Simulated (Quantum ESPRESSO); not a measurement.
# Carriers in MgO, part 2 of 5

How do electrons and holes move in MgO? Find the band edges, their curvature and the transport coefficients against doping.

Quantum ESPRESSO 7.5; DFT PBEsol, scalar-relativistic, plane waves, PseudoDojo stringent norm-conserving pseudopotentials.

So far, gap on the ground-state mesh (eV): step 2 (a first look on a coarse mesh) 2.93.

### Step 3. Relaxation

Gaps and masses hang on the geometry, which is therefore relaxed at this level first.

Input file relax.in:

```
&control
   calculation = 'vc-relax'
   prefix = 'x'
   outdir = './tmp'
   pseudo_dir = './pseudo'
   tprnfor = .true.
   tstress = .true.
   forc_conv_thr = 2.0d-05
   etot_conv_thr = 1.0d-07
   nstep = 40
/
&system
   ibrav = 0
   nat = 2
   ntyp = 2
   ecutwfc = 92.0
   occupations = 'fixed'
   nbnd = 10
/
&electrons
   conv_thr = 1.0d-11
   mixing_beta = 0.7
   electron_maxstep = 100
/
&ions
/
&cell
   press_conv_thr = 0.1
/
ATOMIC_SPECIES
 Mg     24.3050  Mg.upf
 O      15.9990  O.upf
CELL_PARAMETERS angstrom
     2.938020952    0.000000000    0.000000000
    -1.469010476    2.544400781    0.000000000
     0.000000000    0.000000000    2.679680000
ATOMIC_POSITIONS crystal
 Mg     0.000000000   0.000000000   0.000000000
 O      0.333333333   0.666666667   0.500000000
K_POINTS automatic
 9 9 8 0 0 0
```

Launch:

```
$ OMP_NUM_THREADS=1 mpirun -n 4 pw.x -nk 4 -in relax.in > relax.out
```

Output:

```text
[banner, memory and clock lines left out]
Program PWSCF v.7.5

     Message from routine setup:
     using ibrav=0 with symmetry is DISCOURAGED, use correct ibrav instead

     G-vector sticks info

     bravais-lattice index     =            0
     lattice parameter (alat)  =       5.5521  a.u.
     unit-cell volume          =     135.1823 (a.u.)^3
     number of atoms/cell      =            2
     number of atomic types    =            2
     number of electrons       =        16.00
     number of Kohn-Sham states=           10
     kinetic-energy cutoff     =      92.0000  Ry
     charge density cutoff     =     368.0000  Ry
     scf convergence threshold =      1.0E-11
     mixing beta               =       0.7000
     number of iterations used =            8  plain     mixing
     energy convergence thresh.=      1.0E-07
     force convergence thresh. =      2.0E-05
     press convergence thresh. =      1.0E-01
     Exchange-correlation= PBESOL
                           (   1   4  10   8   0   0   0)
     nstep                     =           40

     celldm(1)=   5.552055  celldm(2)=   0.000000  celldm(3)=   0.000000
     celldm(4)=   0.000000  celldm(5)=   0.000000  celldm(6)=   0.000000

     crystal axes: (cart. coord. in units of alat)
               a(1) = (   1.000000   0.000000   0.000000 )
               a(2) = (  -0.500000   0.866025   0.000000 )
               a(3) = (   0.000000   0.000000   0.912070 )

     reciprocal axes: (cart. coord. in units 2 pi/alat)
               b(1) = (  1.000000  0.577350 -0.000000 )
               b(2) = (  0.000000  1.154701  0.000000 )
               b(3) = (  0.000000 -0.000000  1.096407 )

     PseudoPot. # 1 for Mg read from file:
     ./pseudo/Mg.upf
     Pseudo is Norm-conserving, Zval = 10.0
     Using radial grid of 1510 points,  4 beta functions with:
                l(1) =   0
                l(2) =   0
                l(3) =   1
                l(4) =   1

     PseudoPot. # 2 for O  read from file:
     ./pseudo/O.upf
     Pseudo is Norm-conserving + core correction, Zval =  6.0
     Using radial grid of  936 points,  5 beta functions with:
                l(1) =   0
                l(2) =   0
                l(3) =   1
                l(4) =   1
                l(5) =   2

     atomic species   valence    mass     pseudopotential
     Mg               10.00    24.30500     Mg( 1.00)
     O                 6.00    15.99900     O ( 1.00)

     12 Sym. Ops. (no inversion) found

   Cartesian axes

     site n.     atom                  positions (alat units)
         1        Mg     tau(   1) = (   0.0000000   0.0000000   0.0000000  )
         2        O      tau(   2) = (  -0.0000000   0.5773503   0.4560349  )

     number of k points=    60
                       cart. coord. in units 2pi/alat
        k(    1) = (   0.0000000   0.0000000   0.0000000), wk =   0.0030864
        k(    2) = (   0.0000000   0.0000000   0.1370509), wk =   0.0061728
        k(    3) = (   0.0000000   0.0000000   0.2741018), wk =   0.0061728
        k(    4) = (   0.0000000   0.0000000   0.4111528), wk =   0.0061728
        k(    5) = (   0.0000000   0.0000000  -0.5482037), wk =   0.0030864
        k(    6) = (   0.0000000   0.1283001   0.0000000), wk =   0.0185185
        k(    7) = (   0.0000000   0.1283001   0.1370509), wk =   0.0370370
        k(    8) = (   0.0000000   0.1283001   0.2741018), wk =   0.0370370
        k(    9) = (   0.0000000   0.1283001   0.4111528), wk =   0.0370370
        k(   10) = (   0.0000000   0.1283001  -0.5482037), wk =   0.0185185
        k(   11) = (   0.0000000   0.2566001   0.0000000), wk =   0.0185185
        k(   12) = (   0.0000000   0.2566001   0.1370509), wk =   0.0370370
        k(   13) = (   0.0000000   0.2566001   0.2741018), wk =   0.0370370
        k(   14) = (   0.0000000   0.2566001   0.4111528), wk =   0.0370370
        k(   15) = (   0.0000000   0.2566001  -0.5482037), wk =   0.0185185
        k(   16) = (   0.0000000   0.3849002   0.0000000), wk =   0.0185185
[...]
Dense  grid:    16111 G-vectors     FFT dimensions: (  36,  36,  32)

     Initial potential from superposition of free atoms

     starting charge      15.9992, renormalised to      16.0000
     Starting wfcs are    9 randomized atomic wfcs +    1 random wfcs

     per-process dynamical memory:    18.4 Mb

     Self-consistent Calculation

     iteration #  1     ecut=    92.00 Ry     beta= 0.70
     Davidson diagonalization with overlap
     ethr =  1.00E-02,  avg # of iterations =  4.0

     total energy              =    -151.62845545 Ry
     estimated scf accuracy    <       0.40426149 Ry

     iteration #  2     ecut=    92.00 Ry     beta= 0.70
     Davidson diagonalization with overlap
     ethr =  2.53E-03,  avg # of iterations =  2.0

     total energy              =    -151.73119788 Ry
     estimated scf accuracy    <       0.40795293 Ry

     iteration #  3     ecut=    92.00 Ry     beta= 0.70
     Davidson diagonalization with overlap
     ethr =  2.53E-03,  avg # of iterations =  2.0

     total energy              =    -151.80641500 Ry
     estimated scf accuracy    <       0.00175372 Ry

     iteration #  4     ecut=    92.00 Ry     beta= 0.70
     Davidson diagonalization with overlap
     ethr =  1.10E-05,  avg # of iterations =  2.4

     total energy              =    -151.80664321 Ry
     estimated scf accuracy    <       0.00069622 Ry

     iteration #  5     ecut=    92.00 Ry     beta= 0.70
     Davidson diagonalization with overlap
     ethr =  4.35E-06,  avg # of iterations =  2.0

     total energy              =    -151.80672667 Ry
     estimated scf accuracy    <       0.00001193 Ry

     iteration #  6     ecut=    92.00 Ry     beta= 0.70
     Davidson diagonalization with overlap
     ethr =  7.46E-08,  avg # of iterations =  2.0

     total energy              =    -151.80673076 Ry
     estimated scf accuracy    <       0.00000101 Ry

     iteration #  7     ecut=    92.00 Ry     beta= 0.70
     Davidson diagonalization with overlap
     ethr =  6.30E-09,  avg # of iterations =  1.1

     total energy              =    -151.80673071 Ry
     estimated scf accuracy    <       0.00000021 Ry

     iteration #  8     ecut=    92.00 Ry     beta= 0.70
     Davidson diagonalization with overlap
     ethr =  1.29E-09,  avg # of iterations =  2.0

     total energy              =    -151.80673077 Ry
     estimated scf accuracy    <       0.00000001 Ry

     iteration #  9     ecut=    92.00 Ry     beta= 0.70
     Davidson diagonalization with overlap
     ethr =  7.63E-11,  avg # of iterations =  2.0

[...]
cart. coord. in units 2pi/alat
[...]
k(   53) = (   0.2244089   0.5182502   0.2763899), wk =   0.0740741
        k(   54) = (   0.2244089   0.5182502   0.4145849), wk =   0.0740741
        k(   55) = (   0.2244089   0.5182502  -0.5527799), wk =   0.0370370
        k(   56) = (   0.3366134   0.5830315  -0.0000000), wk =   0.0061728
        k(   57) = (   0.3366134   0.5830315   0.1381950), wk =   0.0123457
        k(   58) = (   0.3366134   0.5830315   0.2763899), wk =   0.0123457
        k(   59) = (   0.3366134   0.5830315   0.4145849), wk =   0.0123457
        k(   60) = (   0.3366134   0.5830315  -0.5527799), wk =   0.0061728

     Dense  grid:    15607 G-vectors     FFT dimensions: (  36,  36,  32)

     Initial potential from superposition of free atoms

     starting charge      15.9992, renormalised to      16.0000
     Starting wfcs are    9 randomized atomic wfcs +    1 random wfcs

     per-process dynamical memory:    17.9 Mb

     Self-consistent Calculation

[...]
total energy              =    -151.80696781 Ry
[...]
iteration #  4     ecut=    92.00 Ry     beta= 0.70
     Davidson diagonalization with overlap
     ethr =  1.01E-05,  avg # of iterations =  2.3

     total energy              =    -151.80715201 Ry
     estimated scf accuracy    <       0.00051045 Ry

     iteration #  5     ecut=    92.00 Ry     beta= 0.70
     Davidson diagonalization with overlap
     ethr =  3.19E-06,  avg # of iterations =  2.0

     total energy              =    -151.80721381 Ry
     estimated scf accuracy    <       0.00000828 Ry

     iteration #  6     ecut=    92.00 Ry     beta= 0.70
     Davidson diagonalization with overlap
     ethr =  5.18E-08,  avg # of iterations =  2.0

     total energy              =    -151.80721695 Ry
     estimated scf accuracy    <       0.00000158 Ry

     iteration #  7     ecut=    92.00 Ry     beta= 0.70
     Davidson diagonalization with overlap
     ethr =  9.86E-09,  avg # of iterations =  1.8

     total energy              =    -151.80721706 Ry
     estimated scf accuracy    <       0.00000010 Ry

     iteration #  8     ecut=    92.00 Ry     beta= 0.70
     Davidson diagonalization with overlap
     ethr =  6.42E-10,  avg # of iterations =  2.0

     total energy              =    -151.80721709 Ry
     estimated scf accuracy    <       0.00000002 Ry

     iteration #  9     ecut=    92.00 Ry     beta= 0.70
     Davidson diagonalization with overlap
     ethr =  1.10E-10,  avg # of iterations =  2.0

     total energy              =    -151.80721710 Ry
     estimated scf accuracy    <          1.9E-11 Ry

     iteration # 10     ecut=    92.00 Ry     beta= 0.70
     Davidson diagonalization with overlap
     ethr =  1.19E-13,  avg # of iterations =  2.1

     total energy              =    -151.80721710 Ry
     estimated scf accuracy    <          1.3E-11 Ry

     iteration # 11     ecut=    92.00 Ry     beta= 0.70
     Davidson diagonalization with overlap
     ethr =  1.00E-13,  avg # of iterations =  2.0

     End of self-consistent calculation

[...]
k =-0.0000-0.0000 0.1382 (  2013 PWs)   bands (ev):

[...]
k =-0.0000-0.0000 0.2764 (  1977 PWs)   bands (ev):

[...]
k =-0.0000-0.0000 0.4146 (  1948 PWs)   bands (ev):

[...]
k =-0.0000 0.1296-0.0000 (  1997 PWs)   bands (ev):

[...]
k =-0.0000 0.1296-0.5528 (  1950 PWs)   bands (ev):

[...]
k =-0.0000 0.2591-0.0000 (  1975 PWs)   bands (ev):

[...]
k =-0.0000 0.2591 0.2764 (  1960 PWs)   bands (ev):

[...]
k =-0.0000 0.2591 0.4146 (  1958 PWs)   bands (ev):

[...]
k =-0.0000 0.2591-0.5528 (  1962 PWs)   bands (ev):

[...]
k =-0.0000 0.3887-0.0000 (  1964 PWs)   bands (ev):

[...]
k =-0.0000 0.3887 0.1382 (  1960 PWs)   bands (ev):

[...]
k =-0.0000 0.3887 0.2764 (  1954 PWs)   bands (ev):

[...]
k =-0.0000 0.3887 0.4146 (  1953 PWs)   bands (ev):

[...]
k =-0.0000 0.3887-0.5528 (  1964 PWs)   bands (ev):

[...]
k =-0.0000 0.5183-0.0000 (  1956 PWs)   bands (ev):

[...]
k =-0.0000 0.5183 0.1382 (  1948 PWs)   bands (ev):

[...]
k =-0.0000 0.5183 0.2764 (  1951 PWs)   bands (ev):

[...]
k =-0.0000 0.5183 0.4146 (  1955 PWs)   bands (ev):

[...]
k =-0.0000 0.5183-0.5528 (  1960 PWs)   bands (ev):

[...]
k = 0.1122 0.5830-0.0000 (  1956 PWs)   bands (ev):

[...]
k = 0.1122 0.5830-0.5528 (  1952 PWs)   bands (ev):

[...]
k = 0.2244 0.3887-0.0000 (  1950 PWs)   bands (ev):

[...]
k = 0.2244 0.3887 0.2764 (  1964 PWs)   bands (ev):

[...]
k = 0.2244 0.3887 0.4146 (  1952 PWs)   bands (ev):

[...]
k = 0.2244 0.3887-0.5528 (  1962 PWs)   bands (ev):

[...]
k = 0.2244 0.5183-0.0000 (  1951 PWs)   bands (ev):

[...]
k = 0.2244 0.5183 0.1382 (  1961 PWs)   bands (ev):

[...]
k = 0.2244 0.5183 0.2764 (  1960 PWs)   bands (ev):

   -64.8242 -31.8489 -31.8199 -31.7754  -7.8246   4.2550   5.7234   6.0197
    15.5383  19.3621

          k = 0.2244 0.5183 0.4146 (  1955 PWs)   bands (ev):

   -64.8200 -31.8419 -31.8175 -31.8143  -7.5431   4.7179   4.8766   6.0922
    14.7057  19.5372

          k = 0.2244 0.5183-0.5528 (  1956 PWs)   bands (ev):

   -64.8182 -31.8389 -31.8349 -31.8120  -7.4175   4.3395   5.0443   6.2477
    14.2759  19.5593

          k = 0.3366 0.5830-0.0000 (  1968 PWs)   bands (ev):

   -64.8298 -31.8502 -31.8421 -31.7149  -8.1068   4.2588   4.2707   8.0660
    16.5778  19.6269

          k = 0.3366 0.5830 0.1382 (  1956 PWs)   bands (ev):

   -64.8281 -31.8473 -31.8397 -31.7324  -8.0100   4.4094   4.4304   7.4197
    16.3589  19.6653

          k = 0.3366 0.5830 0.2764 (  1956 PWs)   bands (ev):

   -64.8238 -31.8403 -31.8339 -31.7745  -7.7619   4.8087   4.8406   6.0721
    15.6783  19.6250

          k = 0.3366 0.5830 0.4146 (  1965 PWs)   bands (ev):

   -64.8195 -31.8333 -31.8281 -31.8164  -7.4897   4.9022   5.2756   5.2940
    14.7891  19.1634

          k = 0.3366 0.5830-0.5528 (  1974 PWs)   bands (ev):

   -64.8177 -31.8337 -31.8304 -31.8257  -7.3684   4.4494   5.4964   5.4976
    14.3638  18.8003

     highest occupied, lowest unoccupied level (ev):     8.0660   11.2184

!    total energy              =    -151.80721710 Ry
     estimated scf accuracy    <          6.2E-14 Ry

     The total energy is the sum of the following terms:
     one-electron contribution =     -77.35541715 Ry
     hartree contribution      =      42.55455018 Ry
     xc contribution           =     -24.06194825 Ry
     ewald contribution        =     -92.94440188 Ry

     convergence has been achieved in  11 iterations

     Forces acting on atoms (cartesian axes, Ry/au):

     atom    1 type  1   force =     0.00000000    0.00000000   -0.00000000
     atom    2 type  2   force =     0.00000000    0.00000000   -0.00000000

     Total force =     0.000000     Total SCF correction =     0.000000

     Computing stress (Cartesian axis) and pressure

          total   stress  (Ry/bohr**3)                   (kbar)     P=       -0.04
  -0.00000031   0.00000000   0.00000000           -0.05        0.00        0.00
   0.00000000  -0.00000031   0.00000000            0.00       -0.05        0.00
   0.00000000   0.00000000  -0.00000023            0.00        0.00       -0.03

     XML data file, charge density, pseudopotentials, collected wavefunctions
```

The job ended after 23 s (4 MPI ranks of Arm Neoverse V1, shared host; peak memory 0.08 GiB; 91 s of CPU time).

Step by step:

```tsv
step	energy less that of the first step (eV)	largest force (eV/Å)	volume (Å³)
1	0.0000	0.0000	20.03
2	-0.0061	0.0000	19.65
3	-0.0067	0.0000	19.47
4	-0.0067	0.0000	19.48
5	-0.0067	0.0000	19.48
6	-0.0066	0.0000	19.48
```

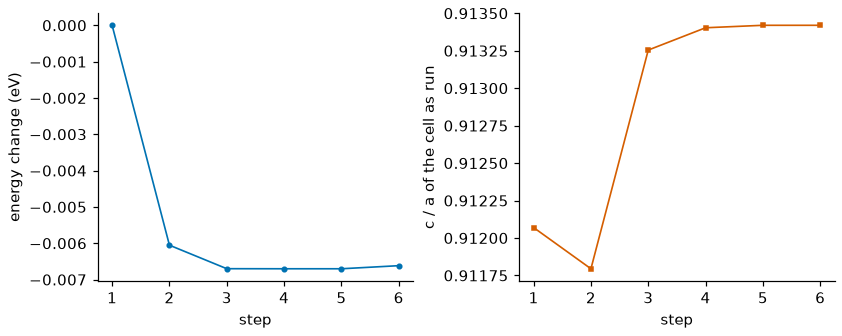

Energy and cell shape along the relaxation.

```tsv
conventional cell, symmetrised	before	after	change
a (Å)	2.938	2.909	-1.0 %
b (Å)	2.938	2.909	-1.0 %
c (Å)	2.680	2.657	-0.8 %
volume (Å³/atom)	10.02	9.74	-2.8 %
```

Final coordinates:

```
Mg O
1.0
     2.90939    0.00000    0.00000
    -1.45470    2.51961    0.00000
     0.00000    0.00000    2.65750
Mg O
1 1
Direct
  0.00000 0.00000 0.00000
  0.33333 0.66667 0.50000
```

This step gave:

```yaml
free_energy: -2065.4424 eV
energy_per_atom: -1032.7212 eV
volume_per_atom: 9.740 Å³
pressure: -0.004333 GPa
gap_on_the_ground_state_mesh: 3.152 eV
```

The cell shrank by 2.8 % in volume.

[end of part 2 of 5]

[Launcher and loader lines and one remark on files are left out of these logs.]

[Logs are printed without paths, hosts, clocks, repeated set-up lines and the standing remarks that a program may print on its own settings, such as how far it seeks lower states.]

[Hosts, paths, dates, database ids (printed as entryN), source tags and the programs' standing remarks are cut or masked in the printed files.]
